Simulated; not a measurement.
## Run report: Al₂B₆, geometry relaxation

The run: geometry relaxation of Al₂B₆, multiplicity 5. Method and program: UKS PBE0-D4/def2-SVP.

The geometry: PBE0-D4/def2-SVP start. Figures and captions count atoms from 1; the log counts them from 0 in places.

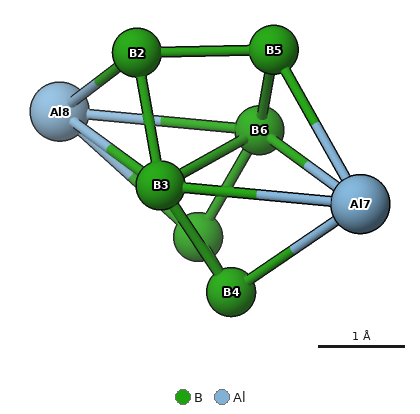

*The input geometry (ball-and-stick view, seen at a tilt; atoms are numbered from 1 in the order of the input). Sticks mark near contacts.*

Bond lengths as drawn: Al–B 2.18 to 2.44 Å and B–B 1.58 to 1.84 Å.

### Input
```yaml
crystal:
  periodic: [false, false, false]
  atoms:
    - {symbol: B, position_ang: [0.566574, -1.383119, 0.549405]}
    - {symbol: B, position_ang: [-1.450912, 0.655747, 0.018659]}
    - {symbol: B, position_ang: [-0.030416, 0.588086, 0.705306]}
    - {symbol: B, position_ang: [1.418878, -0.038849, 0.721429]}
    - {symbol: B, position_ang: [-0.534716, 0.765968, -1.289568]}
    - {symbol: B, position_ang: [0.030437, -0.587678, -0.704879]}
    - {symbol: Al, position_ang: [1.565574, 1.287279, -1.005869]}
    - {symbol: Al, position_ang: [-1.565418, -1.287444, 1.005496]}
basis:
  gaussian: {orbitals: def2-SVP}
magnetization: {spin_polarized: true, initial_magnetization: 4}
hamiltonian: {xc: pbe0, dispersion: d4}
scf: {lower_state_search: "off"}
output: {orbitals: {seedname: orbitals}}
relax: {f_tol: 0.02, max_steps: 100}
```

Hardware: 4 threads of AMD EPYC, 15 GiB of memory available, shared host.

Command:
```bash
dft run in.yaml --threads 4 --pin off --events-out ev --progress --plain --max-ram 4787MiB
```

### The program's output
```
Functional definition: PBE0
  name "PBE0"
  cite "Adamo & Barone, J. Chem. Phys. 110, 6158 (1999) doi:10.1063/1.478522"
  cite "Perdew, Burke & Ernzerhof, Phys. Rev. Lett. 77, 3865 (1996) doi:10.1103/PhysRevLett.77.3865"
  parent pbe
  parameter a = 0.25
  parameter kappa = 0.804
  parameter beta = 0.06672455060314922
  exchange = (1 - a)*pbe_x(kappa = kappa, mu = beta*pi^2/3) + a*exact_x
  correlation = pbe_c(beta = beta)
these checks for a lower state are left out or cut short: stability, starts, cluster_reference, orbital_swaps, neighbouring_geometries, increment
1325 factors; integrals over basis functions are off by at most 3.3e-4 eV
mean field evaluation 1: about -17204.0303 eV, gradient 4.9e1 eV
mean field evaluation 2: about -17085.2892 eV, gradient 1.2e2 eV
mean field evaluation 4: about -17222.0531 eV, gradient 9.3e0 eV
mean field evaluation 8: about -17222.9821 eV, gradient 4.0e-1 eV
mean field evaluation 16: about -17223.1644 eV, gradient 5.4e-3 eV
mean field evaluation 32: about -17223.1644 eV, gradient 3.5e-5 eV
mean field -17223.16435125 eV, -632.9396156283 hartree, gradient 5.4e-6 eV, S^2 6.016332; 0 other end points of the search recorded, 0 dependent functions left out
the calculation of the forces begins
reference -17223.16437943 eV, -632.9396166641 hartree; 30, 26 occupied and 90, 94 virtual orbitals, 1325 factors
relax step   1: F+E_penalty+E_count = -17223.48210031 eV  Δ(F+E_penalty+E_count) = +0.000e0 eV  max|allowed force component| = 2.533e0 eV/Å  Δτ_max = 0.0000 Å  (33 SCF iters, accepted)
these checks for a lower state are left out or cut short: stability, starts, cluster_reference, orbital_swaps, neighbouring_geometries, increment
1325 factors; integrals over basis functions are off by at most 3.9e-4 eV
mean field -17223.96671579 eV, -632.9691019814 hartree, gradient 1.6e-6 eV, S^2 6.019556; 0 other end points of the search recorded, 0 dependent functions left out
[... from here on the field's lines of each further geometry are left out, up to the last ...]
relax step   2: F+E_penalty+E_count = -17224.28280951 eV  Δ(F+E_penalty+E_count) = -8.007e-1 eV  max|allowed force component| = 1.175e0 eV/Å  Δτ_max = 0.1270 Å  (35 SCF iters, accepted)
relax step   3: F+E_penalty+E_count = -17224.65261882 eV  Δ(F+E_penalty+E_count) = -3.698e-1 eV  max|allowed force component| = 5.882e-1 eV/Å  Δτ_max = 0.1537 Å  (31 SCF iters, accepted)
relax step   4: F+E_penalty+E_count = -17224.68309293 eV  Δ(F+E_penalty+E_count) = -3.047e-2 eV  max|allowed force component| = 8.866e-2 eV/Å  Δτ_max = 0.0301 Å  (32 SCF iters, accepted)
relax step   5: F+E_penalty+E_count = -17224.68582820 eV  Δ(F+E_penalty+E_count) = -2.735e-3 eV  max|allowed force component| = 6.602e-2 eV/Å  Δτ_max = 0.0114 Å  (33 SCF iters, accepted)
relax step   6: F+E_penalty+E_count = -17224.68646974 eV  Δ(F+E_penalty+E_count) = -6.415e-4 eV  max|allowed force component| = 3.571e-2 eV/Å  Δτ_max = 0.0100 Å  (34 SCF iters, accepted)
relax step   7: F+E_penalty+E_count = -17224.68667753 eV  Δ(F+E_penalty+E_count) = -2.078e-4 eV  max|allowed force component| = 7.005e-3 eV/Å  Δτ_max = 0.0028 Å  (25 SCF iters, accepted)
relax step   8: F+E_penalty+E_count = -17224.68682242 eV  Δ(F+E_penalty+E_count) = -1.449e-4 eV  max|allowed force component| = 7.319e-3 eV/Å  Δτ_max = 0.0243 Å  (36 SCF iters, accepted)
relax step   9: F+E_penalty+E_count = -17224.68685514 eV  Δ(F+E_penalty+E_count) = -3.272e-5 eV  max|allowed force component| = 4.303e-3 eV/Å  Δτ_max = 0.0017 Å  (23 SCF iters, accepted)
relax step  10: F+E_penalty+E_count = -17224.68691954 eV  Δ(F+E_penalty+E_count) = -6.440e-5 eV  max|allowed force component| = 5.805e-3 eV/Å  Δτ_max = 0.0053 Å  (30 SCF iters, accepted)
relax step  11: F+E_penalty+E_count = -17224.68760857 eV  Δ(F+E_penalty+E_count) = -6.890e-4 eV  max|allowed force component| = 5.835e-2 eV/Å  Δτ_max = 0.0665 Å  (36 SCF iters, accepted)
relax step  12: F+E_penalty+E_count = -17224.67539640 eV  Δ(F+E_penalty+E_count) = +1.221e-2 eV  max|allowed force component| = 2.665e-1 eV/Å  Δτ_max = 0.1950 Å  (39 SCF iters, rejected (line search))
relax step  13: F+E_penalty+E_count = -17224.68877368 eV  Δ(F+E_penalty+E_count) = -1.165e-3 eV  max|allowed force component| = 5.638e-2 eV/Å  Δτ_max = 0.0326 Å  (37 SCF iters, accepted)
relax step  14: F+E_penalty+E_count = -17224.69094691 eV  Δ(F+E_penalty+E_count) = -2.173e-3 eV  max|allowed force component| = 3.153e-2 eV/Å  Δτ_max = 0.0975 Å  (34 SCF iters, accepted)
the calculation of the forces begins
reference -17224.37873378 eV, -632.9842433632 hartree; 30, 26 occupied and 90, 94 virtual orbitals, 1325 factors
relax step  15: F+E_penalty+E_count = -17224.69068881 eV  Δ(F+E_penalty+E_count) = +2.581e-4 eV  max|allowed force component| = 5.316e-2 eV/Å  Δτ_max = 0.0130 Å  (37 SCF iters, rejected (line search))
these checks for a lower state are left out or cut short: stability, starts, cluster_reference, orbital_swaps, neighbouring_geometries, increment
1325 factors; integrals over basis functions are off by at most 3.9e-4 eV
mean field -17224.37930818 eV, -632.9842644720 hartree, gradient 1.5e-6 eV, S^2 6.029755; 0 other end points of the search recorded, 0 dependent functions left out
the calculation of the forces begins
reference -17224.37933621 eV, -632.9842655021 hartree; 30, 26 occupied and 90, 94 virtual orbitals, 1325 factors
relax step  16: F+E_penalty+E_count = -17224.69120218 eV  Δ(F+E_penalty+E_count) = -2.553e-4 eV  max|allowed force component| = 1.110e-2 eV/Å  Δτ_max = 0.0065 Å  (30 SCF iters, accepted)
```

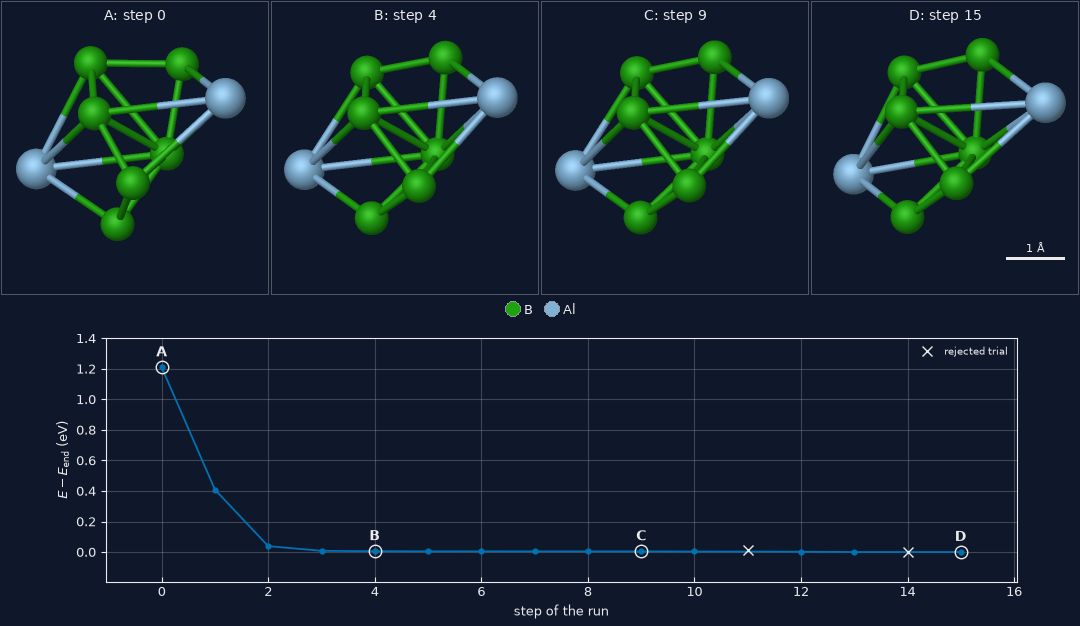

*Frames of the relaxation (ball-and-stick view, seen at a tilt) above the curves, on which the letters mark them (the first geometry is step 0 here and step 1 in the log).*

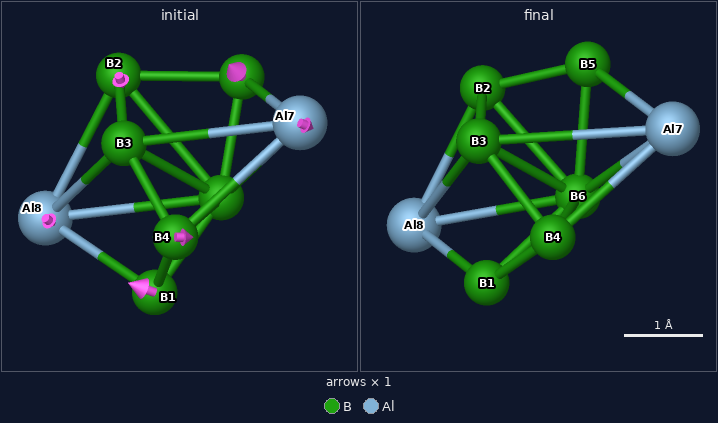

*Before (left) and after (right) the relaxation, at one scale (ball-and-stick view, seen at a tilt). The pink arrows give the displacements, at true length.*

The largest moves after the best rigid fit, 0.40 Å, are those of B1 and B5. By element the largest moves are B 0.40 Å, Al 0.22 Å. Among the contacts that change: B2–B6 2.065 → 1.899 Å, B1–B6 1.579 → 1.739 Å, B3–Al7 2.442 → 2.599 Å, B1–Al8 2.182 → 2.054 Å. Among the angles that change: B2–B3–B4 147.9° → 128.6°, B4–B1–Al8 117.4° → 136.2°, B5–B2–Al8 117.4° → 132.8°. Over 15 geometry steps the energy falls by 1.209 eV. The largest force component goes from 2.5 to 0.011 eV/Å. The line search rejected the trial steps at points 11, 14 (counted from 0) and went back. (Atoms are counted from 1 in the order of the input.)

```
Total energy: -17224.69123021 eV, -632.9957273952 hartree
Atom 0 at     0.454279    -1.204390     0.887679 Å, force     0.010039    -0.001137    -0.005274 eV/Å
Atom 1 at    -1.481818     0.424216    -0.073239 Å, force     0.010751     0.001260    -0.007736 eV/Å
Atom 2 at    -0.033021     0.637005     0.764282 Å, force    -0.000027     0.001451     0.001600 eV/Å
Atom 3 at     1.464318    -0.085814     0.479038 Å, force    -0.011096    -0.009255    -0.000029 eV/Å
Atom 4 at    -0.447328     1.070843    -1.047890 Å, force    -0.008986    -0.004964    -0.003133 eV/Å
Atom 5 at     0.028881    -0.558989    -0.670528 Å, force    -0.000366     0.006467     0.007766 eV/Å
Atom 6 at     1.599625     1.163382    -1.188819 Å, force     0.006529     0.007803    -0.000294 eV/Å
Atom 7 at    -1.584936    -1.446264     0.849456 Å, force    -0.006844    -0.001625     0.007101 eV/Å
Dipole moment:     0.002596    -0.051525    -0.061672 e Å
Checks for a lower state left out: stability, starts, cluster_reference, orbital_swaps, neighbouring_geometries, increment
```

### Trajectory as extended XYZ (Å, eV, eV/Å), 13 of the 16 frames kept, from step=1 to step=16
```
8
Properties=species:S:1:pos:R:3:forces:R:3 step=1 energy=-17223.48210
B     0.5666   -1.3831    0.5494    0.1656   0.1566   2.5335
B    -1.4509    0.6557    0.0187   -1.4379  -1.2057  -1.7117
B    -0.0304    0.5881    0.7053   -0.0222   0.4227   0.5060
B     1.4189   -0.0388    0.7214    1.5736  -1.4030  -1.4181
B    -0.5347    0.7660   -1.2896   -0.2987   2.4533   0.5985
B     0.0304   -0.5877   -0.7049    0.0217  -0.4220  -0.5089
Al    1.5656    1.2873   -1.0059   -0.3193  -0.2619   0.2041
Al   -1.5654   -1.2874    1.0055    0.3172   0.2600  -0.2033
8
Properties=species:S:1:pos:R:3:forces:R:3 step=2 energy=-17224.28281
B     0.5190   -1.3556    0.6638    0.2281   0.7537   1.0814
B    -1.4975    0.5508   -0.0352   -0.0801  -0.6321  -1.1748
B    -0.0300    0.5800    0.6957   -0.0195   0.3760   0.4508
B     1.4726   -0.0707    0.6110    0.1668  -1.0366  -0.8271
B    -0.4942    0.8755   -1.2397   -0.3139   0.9161   0.9222
B     0.0300   -0.5797   -0.6953    0.0193  -0.3762  -0.4525
Al    1.5883    1.3060   -1.0206   -0.2749  -0.2256   0.1759
Al   -1.5883   -1.3063    1.0202    0.2742   0.2248  -0.1759
8
Properties=species:S:1:pos:R:3:forces:R:3 step=3 energy=-17224.65262
B     0.4652   -1.2808    0.7870    0.4734   0.5617  -0.0551
B    -1.5120    0.4200   -0.1143    0.4556   0.2023  -0.5413
B    -0.0304    0.5887    0.7061   -0.0070   0.1363   0.1636
B     1.4967   -0.1242    0.4691   -0.4358  -0.5882   0.0793
B    -0.4499    0.9852   -1.1415   -0.4938  -0.1760   0.5179
B     0.0305   -0.5885   -0.7059    0.0070  -0.1364  -0.1640
Al    1.5836    1.3021   -1.0176    0.1882   0.1542  -0.1206
Al   -1.5836   -1.3025    1.0171   -0.1877  -0.1540   0.1201
8
Properties=species:S:1:pos:R:3:forces:R:3 step=5 energy=-17224.68583
B     0.4573   -1.2493    0.8051   -0.0336  -0.0456   0.0493
B    -1.4981    0.3936   -0.1357   -0.0652  -0.0346   0.0133
B    -0.0309    0.5970    0.7162   -0.0016   0.0258   0.0308
B     1.4850   -0.1410    0.4386    0.0660   0.0217  -0.0280
B    -0.4442    0.9976   -1.1069    0.0328   0.0583  -0.0344
B     0.0309   -0.5968   -0.7158    0.0013  -0.0255  -0.0304
Al    1.5970    1.3125   -1.0265    0.0091   0.0080  -0.0067
Al   -1.5969   -1.3137    1.0251   -0.0089  -0.0082   0.0061
8
Properties=species:S:1:pos:R:3:forces:R:3 step=6 energy=-17224.68647
B     0.4532   -1.2446    0.8128   -0.0129  -0.0061  -0.0093
B    -1.4990    0.3851   -0.1399    0.0026  -0.0022   0.0167
B    -0.0310    0.5980    0.7173   -0.0014   0.0296   0.0354
B     1.4865   -0.1436    0.4297   -0.0031   0.0171   0.0000
B    -0.4409    1.0046   -1.1007    0.0137  -0.0084  -0.0067
B     0.0310   -0.5974   -0.7167    0.0013  -0.0296  -0.0357
Al    1.5995    1.3140   -1.0287   -0.0009  -0.0003   0.0001
Al   -1.5994   -1.3162    1.0262    0.0007  -0.0001  -0.0005
8
Properties=species:S:1:pos:R:3:forces:R:3 step=7 energy=-17224.68668
B     0.4511   -1.2434    0.8125    0.0005   0.0028  -0.0013
B    -1.4978    0.3833   -0.1389    0.0035   0.0004  -0.0006
B    -0.0310    0.5998    0.7194   -0.0002   0.0058   0.0070
B     1.4853   -0.1423    0.4280   -0.0037  -0.0010   0.0000
B    -0.4388    1.0042   -1.0995   -0.0003  -0.0020   0.0024
B     0.0310   -0.5991   -0.7188    0.0002  -0.0058  -0.0070
Al    1.6004    1.3147   -1.0294    0.0003   0.0004  -0.0006
Al   -1.6003   -1.3171    1.0266   -0.0003  -0.0007   0.0001
8
Properties=species:S:1:pos:R:3:forces:R:3 step=9 energy=-17224.68685
B     0.4513   -1.2376    0.8212   -0.0006  -0.0004   0.0033
B    -1.4961    0.3872   -0.1309    0.0043   0.0019   0.0004
B    -0.0313    0.6047    0.7253    0.0000  -0.0004  -0.0005
B     1.4831   -0.1353    0.4331   -0.0043  -0.0001   0.0016
B    -0.4396    1.0116   -1.0922    0.0004   0.0032   0.0002
B     0.0308   -0.5954   -0.7142   -0.0001   0.0013   0.0016
Al    1.6023    1.2979   -1.0487   -0.0015  -0.0016  -0.0042
Al   -1.6005   -1.3331    1.0065    0.0018  -0.0038  -0.0023
8
Properties=species:S:1:pos:R:3:forces:R:3 step=10 energy=-17224.68692
B     0.4503   -1.2359    0.8237    0.0022  -0.0016   0.0043
B    -1.4950    0.3868   -0.1297    0.0006   0.0031   0.0007
B    -0.0313    0.6062    0.7271    0.0002  -0.0044  -0.0053
B     1.4819   -0.1341    0.4329   -0.0007   0.0001   0.0033
B    -0.4388    1.0137   -1.0901   -0.0024   0.0046  -0.0009
B     0.0308   -0.5949   -0.7136   -0.0002   0.0048   0.0058
Al    1.6027    1.2948   -1.0530    0.0010  -0.0019  -0.0051
Al   -1.6005   -1.3368    1.0027   -0.0006  -0.0047  -0.0027
8
Properties=species:S:1:pos:R:3:forces:R:3 step=11 energy=-17224.68761
B     0.4430   -1.2183    0.8519    0.0120  -0.0036   0.0137
B    -1.4837    0.3885   -0.1131   -0.0310   0.0066   0.0075
B    -0.0321    0.6233    0.7476    0.0020  -0.0488  -0.0583
B     1.4698   -0.1188    0.4364    0.0314   0.0083   0.0107
B    -0.4335    1.0382   -1.0677   -0.0145   0.0148  -0.0008
B     0.0301   -0.5864   -0.7031   -0.0013   0.0377   0.0449
Al    1.6059    1.2544   -1.1051    0.0080  -0.0141  -0.0038
Al   -1.5994   -1.3810    0.9530   -0.0066  -0.0009  -0.0138
8
Properties=species:S:1:pos:R:3:forces:R:3 step=12 energy=-17224.67540 accepted=F
B     0.4259   -1.1693    0.9331   -0.0944   0.0129   0.0211
B    -1.4543    0.3977   -0.0636   -0.1538  -0.0455  -0.0039
B    -0.0342    0.6699    0.8034    0.0108  -0.2212  -0.2665
B     1.4376   -0.0735    0.4518    0.1548   0.0101  -0.0315
B    -0.4224    1.1088   -1.0047    0.0876   0.0274   0.0235
B     0.0282   -0.5587   -0.6690   -0.0044   0.1373   0.1606
Al    1.6119    1.1313   -1.2547   -0.1362  -0.0543   0.1173
Al   -1.5926   -1.5063    0.8038    0.1355   0.1333  -0.0207
8
Properties=species:S:1:pos:R:3:forces:R:3 step=13 energy=-17224.68877
B     0.4461   -1.2136    0.8614    0.0085  -0.0294   0.0223
B    -1.4822    0.3977   -0.1033   -0.0564   0.0040   0.0189
B    -0.0323    0.6269    0.7519    0.0015  -0.0353  -0.0424
B     1.4674   -0.1108    0.4472    0.0559   0.0206   0.0116
B    -0.4373    1.0466   -1.0615   -0.0098   0.0278  -0.0246
B     0.0298   -0.5797   -0.6951   -0.0011   0.0324   0.0384
Al    1.6022    1.2293   -1.1256    0.0496   0.0149  -0.0315
Al   -1.5936   -1.3963    0.9249   -0.0483  -0.0350   0.0073
8
Properties=species:S:1:pos:R:3:forces:R:3 step=15 energy=-17224.69069 accepted=F
B     0.4567   -1.2067    0.8794    0.0113  -0.0232   0.0532
B    -1.4824    0.4273   -0.0689   -0.0190   0.0105  -0.0413
B    -0.0330    0.6367    0.7640   -0.0007   0.0152   0.0177
B     1.4645   -0.0820    0.4833    0.0214  -0.0393   0.0007
B    -0.4493    1.0634   -1.0517   -0.0156   0.0527  -0.0115
B     0.0290   -0.5572   -0.6686    0.0005  -0.0253  -0.0298
Al    1.6015    1.1630   -1.1870   -0.0198   0.0088   0.0020
Al   -1.5870   -1.4444    0.8496    0.0219   0.0006   0.0091
8
Properties=species:S:1:pos:R:3:forces:R:3 step=16 energy=-17224.69120
B     0.4543   -1.2044    0.8877    0.0100  -0.0011  -0.0053
B    -1.4818    0.4242   -0.0732    0.0108   0.0013  -0.0077
B    -0.0330    0.6370    0.7643    0.0000   0.0015   0.0016
B     1.4643   -0.0858    0.4790   -0.0111  -0.0093   0.0000
B    -0.4473    1.0708   -1.0479   -0.0090  -0.0050  -0.0031
B     0.0289   -0.5590   -0.6705   -0.0004   0.0065   0.0078
Al    1.5996    1.1634   -1.1888    0.0065   0.0078  -0.0003
Al   -1.5849   -1.4463    0.8495   -0.0068  -0.0016   0.0071
```

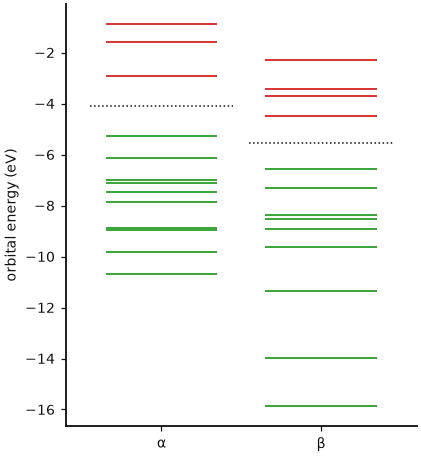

*Orbital energies near the frontier for α and β spins; the dotted line parts filled from empty levels, and levels within 0.02 eV of each other stand side by side.*

α: highest filled −5.25 eV, lowest empty −2.92 eV, 2.33 eV apart; β: highest filled −6.58 eV, lowest empty −4.50 eV, 2.08 eV apart.

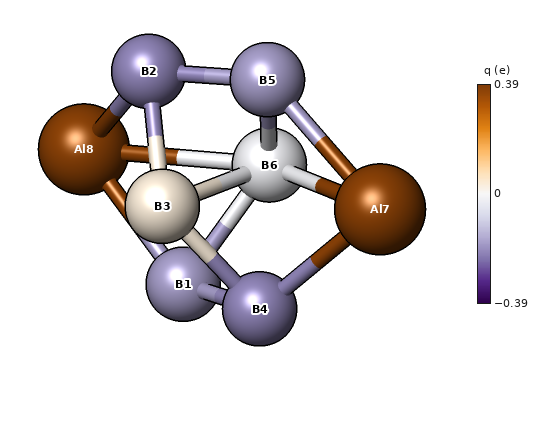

*Mulliken charges, as the colour of each atom (ball-and-stick view, seen at a tilt; atoms are numbered from 1 in the order of the input; Mulliken charges depend strongly on the basis).*

By element: B −0.21 to +0.03 and Al +0.37 e.

### Results in brief

```tsv
quantity	value
outcome	converged
total energy	−17224.6912 eV
mean-field energy	−17224.3793 eV
dispersion energy	−0.3119 eV
⟨S²⟩	6.030
HOMO (either spin)	−5.25 eV
LUMO (either spin)	−4.50 eV
largest force (length of the vector) at the end	0.014 eV/Å
dipole moment	0.39 D
wall time	18 s (CPU time 66 s)
peak memory	0.48 GiB
```
